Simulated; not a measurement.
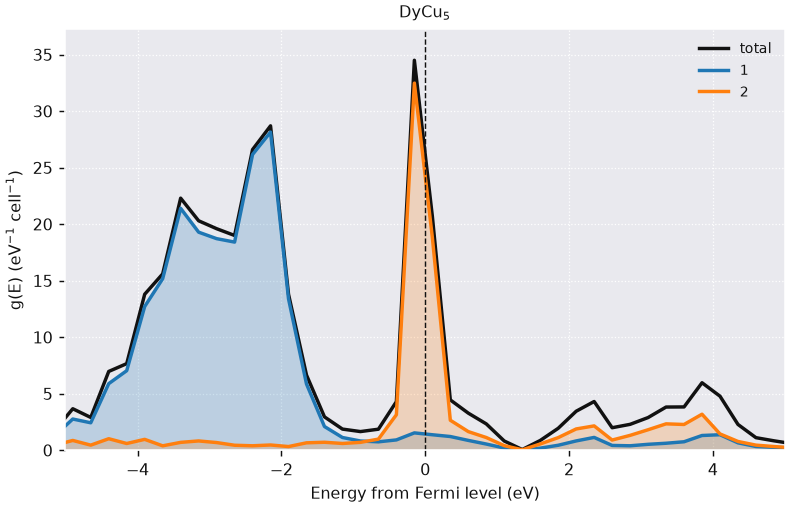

Density of states. Energies are counted from the Fermi level. The partial curves are projected on Löwdin-orthogonalised atomic shells.

Calculation on DyCu₅, space group F-43m (No. 216), 6 atoms in the cell, a database entry, rescaled; a = 5.03 Å, b = 5.03 Å, c = 5.03 Å, α = 60.00°, β = 60.00°, γ = 60.00°.

Level of theory: DFT with PBE, PAW plane waves, no spin polarisation, 6×6×6 k mesh, Methfessel-Paxton smearing of 0.021 eV.

Assign each number in the legend. The candidates: Cu, Dy.

1 is Cu; 2 is Dy.

What is the density of states at the Fermi level?

It is a metal. The density of states at the Fermi level isn't well fixed here: it changes fast, and within 0.3 eV it runs from 7.7 to 34 per eV and cell.

The open f shell carries no moment in this run, so this isn't likely the ground state. This magnetic state lies 672 meV an atom above the lowest one found. Spin-orbit coupling is left out, which matters for Dy.

The run behind this (6 atoms in its input) took 4.5 min of wall time on one thread (processor not recorded). The program was a development build.
